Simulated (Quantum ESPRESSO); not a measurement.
# Sr3Cr2O8: spin-resolved density of states, part 2 of 2

Where do the states of the two spins of Sr3Cr2O8 lie?

Quantum ESPRESSO 7.5; PBE with U = 3.5 eV on Cr d (ortho-atomic projectors); plane waves with GBRV 1.5 PBE potentials, no spin-orbit coupling.

So far, absolute magnetization (μB): step 2 (ground-state run) 3.31.

## Step 3: Projected density of states

Level of this step: PBE with U = 3.5 eV on Cr d (ortho-atomic projectors); plane waves with GBRV 1.5 PBE potentials, no spin-orbit coupling, projections on orthogonalised atomic orbitals (Quantum ESPRESSO).

File projwfc.in:

```
&PROJWFC
  prefix = 'pwscf'
  outdir = './tmp'
  filpdos = 'pdos'
  ngauss = 0
  degauss = 0.01
  DeltaE = 0.05
  Emin = -0.19
  Emax = 13.81
/
```

Started as:

```
$ OMP_NUM_THREADS=1 mpirun -n 4 projwfc.x -nk 4 -in projwfc.in > projwfc.out
```

The program printed:

```text
[banner, memory and clock lines left out]
Program PROJWFC v.7.5 starts

     [... lines left out ...]
     IMPORTANT: XC functional enforced from input :
     Exchange-correlation= PBE
                           (   1   4   3   4   0   0   0)
     Any further DFT definition will be discarded
     Please, verify this is what you really want

     G-vector sticks info

     Check: negative core charge=   -0.000004

     negative rho (up, down):  9.941E-02 1.034E-01

     Gaussian broadening (read from input): ngauss,degauss=   0    0.010000

     Calling projwave ....

  Problem Sizes
  natomwfc =           91
  nbnd     =           76
  nkstot   =           64
  npwx     =         5232
  nkb      =          194

     Atomic states used for projection
     (read from pseudopotential files):

     state #   1: atom   1 (Sr ), wfc  1 (l=0 m= 1)
     state #   2: atom   1 (Sr ), wfc  2 (l=1 m= 1)
     state #   3: atom   1 (Sr ), wfc  2 (l=1 m= 2)
     state #   4: atom   1 (Sr ), wfc  2 (l=1 m= 3)
     state #   5: atom   1 (Sr ), wfc  3 (l=2 m= 1)
     state #   6: atom   1 (Sr ), wfc  3 (l=2 m= 2)
     state #   7: atom   1 (Sr ), wfc  3 (l=2 m= 3)
     state #   8: atom   1 (Sr ), wfc  3 (l=2 m= 4)
     state #   9: atom   1 (Sr ), wfc  3 (l=2 m= 5)
     state #  10: atom   1 (Sr ), wfc  4 (l=0 m= 1)
     state #  11: atom   1 (Sr ), wfc  5 (l=1 m= 1)
     state #  12: atom   1 (Sr ), wfc  5 (l=1 m= 2)
     state #  13: atom   1 (Sr ), wfc  5 (l=1 m= 3)
     state #  14: atom   2 (Sr ), wfc  1 (l=0 m= 1)
     state #  15: atom   2 (Sr ), wfc  2 (l=1 m= 1)
     state #  16: atom   2 (Sr ), wfc  2 (l=1 m= 2)
     state #  17: atom   2 (Sr ), wfc  2 (l=1 m= 3)
     state #  18: atom   2 (Sr ), wfc  3 (l=2 m= 1)
     state #  19: atom   2 (Sr ), wfc  3 (l=2 m= 2)
     state #  20: atom   2 (Sr ), wfc  3 (l=2 m= 3)
     state #  21: atom   2 (Sr ), wfc  3 (l=2 m= 4)
     state #  22: atom   2 (Sr ), wfc  3 (l=2 m= 5)
     state #  23: atom   2 (Sr ), wfc  4 (l=0 m= 1)
     state #  24: atom   2 (Sr ), wfc  5 (l=1 m= 1)
     state #  25: atom   2 (Sr ), wfc  5 (l=1 m= 2)
     state #  26: atom   2 (Sr ), wfc  5 (l=1 m= 3)
     state #  27: atom   3 (Sr ), wfc  1 (l=0 m= 1)
     state #  28: atom   3 (Sr ), wfc  2 (l=1 m= 1)
     state #  29: atom   3 (Sr ), wfc  2 (l=1 m= 2)
     state #  30: atom   3 (Sr ), wfc  2 (l=1 m= 3)
     state #  31: atom   3 (Sr ), wfc  3 (l=2 m= 1)
     state #  32: atom   3 (Sr ), wfc  3 (l=2 m= 2)
     state #  33: atom   3 (Sr ), wfc  3 (l=2 m= 3)
     state #  34: atom   3 (Sr ), wfc  3 (l=2 m= 4)
     state #  35: atom   3 (Sr ), wfc  3 (l=2 m= 5)
     state #  36: atom   3 (Sr ), wfc  4 (l=0 m= 1)
     state #  37: atom   3 (Sr ), wfc  5 (l=1 m= 1)
     state #  38: atom   3 (Sr ), wfc  5 (l=1 m= 2)
     state #  39: atom   3 (Sr ), wfc  5 (l=1 m= 3)
     state #  40: atom   4 (Cr ), wfc  1 (l=0 m= 1)
     state #  41: atom   4 (Cr ), wfc  2 (l=1 m= 1)
     state #  42: atom   4 (Cr ), wfc  2 (l=1 m= 2)
     state #  43: atom   4 (Cr ), wfc  2 (l=1 m= 3)
     state #  44: atom   4 (Cr ), wfc  3 (l=0 m= 1)
     state #  45: atom   4 (Cr ), wfc  4 (l=2 m= 1)
     state #  46: atom   4 (Cr ), wfc  4 (l=2 m= 2)
     state #  47: atom   4 (Cr ), wfc  4 (l=2 m= 3)
     state #  48: atom   4 (Cr ), wfc  4 (l=2 m= 4)
     state #  49: atom   4 (Cr ), wfc  4 (l=2 m= 5)
     state #  50: atom   5 (Cr ), wfc  1 (l=0 m= 1)
     state #  51: atom   5 (Cr ), wfc  2 (l=1 m= 1)
     state #  52: atom   5 (Cr ), wfc  2 (l=1 m= 2)
     state #  53: atom   5 (Cr ), wfc  2 (l=1 m= 3)
     state #  54: atom   5 (Cr ), wfc  3 (l=0 m= 1)
     state #  55: atom   5 (Cr ), wfc  4 (l=2 m= 1)
     state #  56: atom   5 (Cr ), wfc  4 (l=2 m= 2)
     state #  57: atom   5 (Cr ), wfc  4 (l=2 m= 3)
     state #  58: atom   5 (Cr ), wfc  4 (l=2 m= 4)
     state #  59: atom   5 (Cr ), wfc  4 (l=2 m= 5)
     state #  60: atom   6 (O  ), wfc  1 (l=0 m= 1)
     state #  61: atom   6 (O  ), wfc  2 (l=1 m= 1)
     state #  62: atom   6 (O  ), wfc  2 (l=1 m= 2)
     state #  63: atom   6 (O  ), wfc  2 (l=1 m= 3)
     state #  64: atom   7 (O  ), wfc  1 (l=0 m= 1)
     state #  65: atom   7 (O  ), wfc  2 (l=1 m= 1)
     state #  66: atom   7 (O  ), wfc  2 (l=1 m= 2)
     state #  67: atom   7 (O  ), wfc  2 (l=1 m= 3)
     state #  68: atom   8 (O  ), wfc  1 (l=0 m= 1)
     state #  69: atom   8 (O  ), wfc  2 (l=1 m= 1)
     state #  70: atom   8 (O  ), wfc  2 (l=1 m= 2)
     state #  71: atom   8 (O  ), wfc  2 (l=1 m= 3)
     state #  72: atom   9 (O  ), wfc  1 (l=0 m= 1)
     state #  73: atom   9 (O  ), wfc  2 (l=1 m= 1)
     state #  74: atom   9 (O  ), wfc  2 (l=1 m= 2)
     state #  75: atom   9 (O  ), wfc  2 (l=1 m= 3)
     state #  76: atom  10 (O  ), wfc  1 (l=0 m= 1)
     state #  77: atom  10 (O  ), wfc  2 (l=1 m= 1)
     state #  78: atom  10 (O  ), wfc  2 (l=1 m= 2)
     state #  79: atom  10 (O  ), wfc  2 (l=1 m= 3)
     state #  80: atom  11 (O  ), wfc  1 (l=0 m= 1)
     state #  81: atom  11 (O  ), wfc  2 (l=1 m= 1)
     state #  82: atom  11 (O  ), wfc  2 (l=1 m= 2)
     state #  83: atom  11 (O  ), wfc  2 (l=1 m= 3)
     state #  84: atom  12 (O  ), wfc  1 (l=0 m= 1)
     state #  85: atom  12 (O  ), wfc  2 (l=1 m= 1)
     state #  86: atom  12 (O  ), wfc  2 (l=1 m= 2)
     state #  87: atom  12 (O  ), wfc  2 (l=1 m= 3)
     state #  88: atom  13 (O  ), wfc  1 (l=0 m= 1)
     state #  89: atom  13 (O  ), wfc  2 (l=1 m= 1)
     state #  90: atom  13 (O  ), wfc  2 (l=1 m= 2)
     state #  91: atom  13 (O  ), wfc  2 (l=1 m= 3)

 [... projections of the bands left out ...]

Lowdin Charges:

     Atom #   1: total charge =   9.6980, s =  2.0786, p =  6.5210, d =  1.0984,
                 spin up      =   4.8516, s =  1.0404,
                 spin up      =   4.8516, p =  3.2605, pz=  1.0961, px=  1.0822, py=  1.0822,
                 spin up      =   4.8516, d =  0.5508, dz2=  0.1082, dxz=  0.1341, dyz=  0.1341, dx2-y2=  0.0872, dxy=  0.0872,
                 spin down    =   4.8464, s =  1.0382,
                 spin down    =   4.8464, p =  3.2606, pz=  1.0962, px=  1.0822, py=  1.0822,
                 spin down    =   4.8464, d =  0.5476, dz2=  0.1074, dxz=  0.1324, dyz=  0.1324, dx2-y2=  0.0877, dxy=  0.0877,
                 polarization =   0.0052, s =  0.0021, p = -0.0001, d =  0.0032,
     Atom #   2: total charge =   9.7855, s =  2.0451, p =  6.5453, d =  1.1951,
                 spin up      =   4.9046, s =  1.0237,
                 spin up      =   4.9046, p =  3.2741, pz=  1.0963, px=  1.0889, py=  1.0889,
                 spin up      =   4.9046, d =  0.6068, dz2=  0.1320, dxz=  0.1244, dyz=  0.1244, dx2-y2=  0.1129, dxy=  0.1129,
                 spin down    =   4.8809, s =  1.0214,
                 spin down    =   4.8809, p =  3.2712, pz=  1.0963, px=  1.0874, py=  1.0874,
                 spin down    =   4.8809, d =  0.5883, dz2=  0.1301, dxz=  0.1183, dyz=  0.1183, dx2-y2=  0.1109, dxy=  0.1109,
                 polarization =   0.0236, s =  0.0023, p =  0.0029, d =  0.0184,
     Atom #   3: total charge =   9.7855, s =  2.0451, p =  6.5453, d =  1.1951,
                 spin up      =   4.9046, s =  1.0237,
                 spin up      =   4.9046, p =  3.2741, pz=  1.0963, px=  1.0889, py=  1.0889,
                 spin up      =   4.9046, d =  0.6068, dz2=  0.1320, dxz=  0.1244, dyz=  0.1244, dx2-y2=  0.1129, dxy=  0.1129,
                 spin down    =   4.8809, s =  1.0214,
                 spin down    =   4.8809, p =  3.2712, pz=  1.0963, px=  1.0874, py=  1.0874,
                 spin down    =   4.8809, d =  0.5883, dz2=  0.1301, dxz=  0.1183, dyz=  0.1183, dx2-y2=  0.1109, dxy=  0.1109,
                 polarization =   0.0236, s =  0.0023, p =  0.0029, d =  0.0184,
     Atom #   4: total charge =  12.3874, s =  2.2620, p =  5.9812, d =  4.1442,
                 spin up      =   6.8580, s =  1.1356,
                 spin up      =   6.8580, p =  2.9904, pz=  0.9962, px=  0.9971, py=  0.9971,
                 spin up      =   6.8580, d =  2.7319, dz2=  0.4020, dxz=  0.5973, dyz=  0.5973, dx2-y2=  0.5677, dxy=  0.5677,
                 spin down    =   5.5294, s =  1.1264,
                 spin down    =   5.5294, p =  2.9907, pz=  0.9964, px=  0.9972, py=  0.9972,
                 spin down    =   5.5294, d =  1.4123, dz2=  0.3327, dxz=  0.2704, dyz=  0.2704, dx2-y2=  0.2693, dxy=  0.2693,
                 polarization =   1.3286, s =  0.0092, p = -0.0003, d =  1.3196,
     Atom #   5: total charge =  12.3874, s =  2.2620, p =  5.9812, d =  4.1442,
                 spin up      =   6.8580, s =  1.1356,
                 spin up      =   6.8580, p =  2.9904, pz=  0.9962, px=  0.9971, py=  0.9971,
                 spin up      =   6.8580, d =  2.7319, dz2=  0.4020, dxz=  0.5973, dyz=  0.5973, dx2-y2=  0.5677, dxy=  0.5677,
                 spin down    =   5.5294, s =  1.1264,
                 spin down    =   5.5294, p =  2.9907, pz=  0.9964, px=  0.9972, py=  0.9972,
                 spin down    =   5.5294, d =  1.4123, dz2=  0.3327, dxz=  0.2704, dyz=  0.2704, dx2-y2=  0.2693, dxy=  0.2693,
                 polarization =   1.3286, s =  0.0092, p = -0.0003, d =  1.3196,
     Atom #   6: total charge =   6.4648, s =  1.7011, p =  4.7637, d =  0.0000,
                 spin up      =   3.1943, s =  0.8502,
                 spin up      =   3.1943, p =  2.3441, pz=  0.7279, px=  0.8081, py=  0.8081,
                 spin up      =   3.1943, d =  0.0000, dz2=  0.0000, dxz=  0.0000, dyz=  0.0000, dx2-y2=  0.0000, dxy=  0.0000,
                 spin down    =   3.2706, s =  0.8509,
                 spin down    =   3.2706, p =  2.4197, pz=  0.7658, px=  0.8269, py=  0.8269,
                 spin down    =   3.2706, d =  0.0000, dz2=  0.0000, dxz=  0.0000, dyz=  0.0000, dx2-y2=  0.0000, dxy=  0.0000,
                 polarization =  -0.0763, s = -0.0007, p = -0.0756, d =  0.0000,
     Atom #   7: total charge =   6.4648, s =  1.7011, p =  4.7637, d =  0.0000,
                 spin up      =   3.1943, s =  0.8502,
                 spin up      =   3.1943, p =  2.3441, pz=  0.7279, px=  0.8081, py=  0.8081,
                 spin up      =   3.1943, d =  0.0000, dz2=  0.0000, dxz=  0.0000, dyz=  0.0000, dx2-y2=  0.0000, dxy=  0.0000,
                 spin down    =   3.2706, s =  0.8509,
                 spin down    =   3.2706, p =  2.4197, pz=  0.7658, px=  0.8269, py=  0.8269,
                 spin down    =   3.2706, d =  0.0000, dz2=  0.0000, dxz=  0.0000, dyz=  0.0000, dx2-y2=  0.0000, dxy=  0.0000,
                 polarization =  -0.0763, s = -0.0007, p = -0.0756, d =  0.0000,
     Atom #   8: total charge =   6.4636, s =  1.6815, p =  4.7821, d =  0.0000,
                 spin up      =   3.1842, s =  0.8405,
                 spin up      =   3.1842, p =  2.3436, pz=  0.8065, px=  0.7539, py=  0.7832,
                 spin up      =   3.1842, d =  0.0000, dz2=  0.0000, dxz=  0.0000, dyz=  0.0000, dx2-y2=  0.0000, dxy=  0.0000,
                 spin down    =   3.2795, s =  0.8410,
                 spin down    =   3.2795, p =  2.4385, pz=  0.8325, px=  0.7922, py=  0.8138,
                 spin down    =   3.2795, d =  0.0000, dz2=  0.0000, dxz=  0.0000, dyz=  0.0000, dx2-y2=  0.0000, dxy=  0.0000,
```

Elapsed: 9.6 s, on 4 MPI ranks of Arm Neoverse N1, shared host; peak memory 0.51 GiB; 41 s of CPU time.

The density of states has structure finer than the step of the table below, so its rows give means over 1 eV, whole bins alone (the curve runs from -9.00 to 5.05 eV). Peaks (eV: height): up -5.2: 11.8, -2.1: 9.17, 0.0: 7.4, 2.5: 9.36; down -4.1: 10.7, -2.2: 9.76, 2.6: 11.1, 3.1: 9.21; Sr1 p up -5.2: 0.0723, -3.3: 0.0533, -2.8: 0.0222, 5.0: 0.0497; Sr1 p down -5.1: 0.0447, -4.7: 0.0804, -3.3: 0.0478, 5.0: 0.0457; Cr4 d up -5.2: 2.25, 0.0: 1.82, 2.5: 2.54.

Gaussian broadening of 0.136 eV on the SCF mesh. Density of states against energy, zero at the Fermi level; means over each step; 7 of 8 lines; values in states/eV/cell:

```
energy (eV)       up     down  Sr1 p up  Sr1 p down  Cr4 d up  Cr4 d down  O6 p up
         -7        0        0         0           0         0           0        0
         -6     1.03  0.00821   0.00318      1.6e-5     0.193      9.0e-4   0.0929
         -5     8.23     5.49    0.0441      0.0394      1.49       0.535    0.778
         -4     5.21     8.80    0.0166      0.0302     0.301       0.644    0.467
         -3     4.49     5.00    0.0245      0.0229    0.0631      0.0843    0.325
         -2     5.04     4.71   0.00854     0.00841    0.0415      0.0289    0.529
         -1   0.0303   2.7e-4    2.8e-5           0   0.00706           0  0.00137
          0     3.97        0   0.00848           0     0.984           0    0.218
          1  0.00768        0    3.0e-5           0   0.00176           0   3.6e-4
          2     3.89     1.78   0.00399     0.00112      1.08       0.685    0.181
          3     2.11     8.00   0.00194      0.0115     0.575        2.62    0.120
          4    0.154    0.356   0.00619     0.00526   0.00270      0.0722  0.00201
```

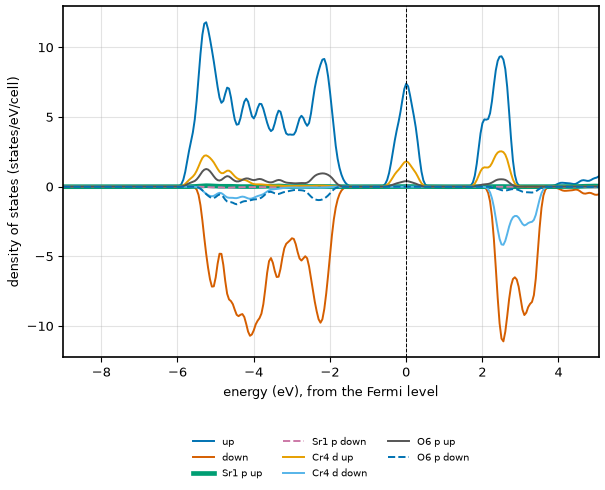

Density of states, plotted against energy. Down spins are drawn negative.

## Step 4: Summary of results

| Item | Value |
| --- | --- |
| state | ferromagnetic |
| largest moment in a sphere | 0.988 μB |

The most distinct maxima of the density of states (up) lie at -5.25, -4.20, -2.15, 0.00 and 2.50 eV, the highest at -5.25 eV. These are Kohn–Sham states without spin–orbit coupling, on the mesh of the self-consistent run. Energies are free energies at an electronic temperature of 1160 K, which lowers moments and differences where the moments are itinerant. The smearing term is large for its width, so states at the Fermi level are partly filled: at this level the cell is a metal or has a gap of a few widths at most. Degenerate orbitals of a corrected shell are partly filled. Whether a state of lower symmetry lies under this one was not tested; under a U it often does.

[Logs and program files are shortened in this print: banners, set-up blocks, solver, clock and traceback lines can be left out without a mark of their own.]

[Logs are printed without paths, hosts, clocks, repeated set-up lines and the standing remarks that a program may print on its own settings, such as how far it seeks lower states.]

[Hosts, paths, dates, database ids (printed as entryN), source tags and the programs' standing remarks are cut or masked in the printed files.]

[Where a cell is said to come from a database of computed structures, the database is the Materials Project.]
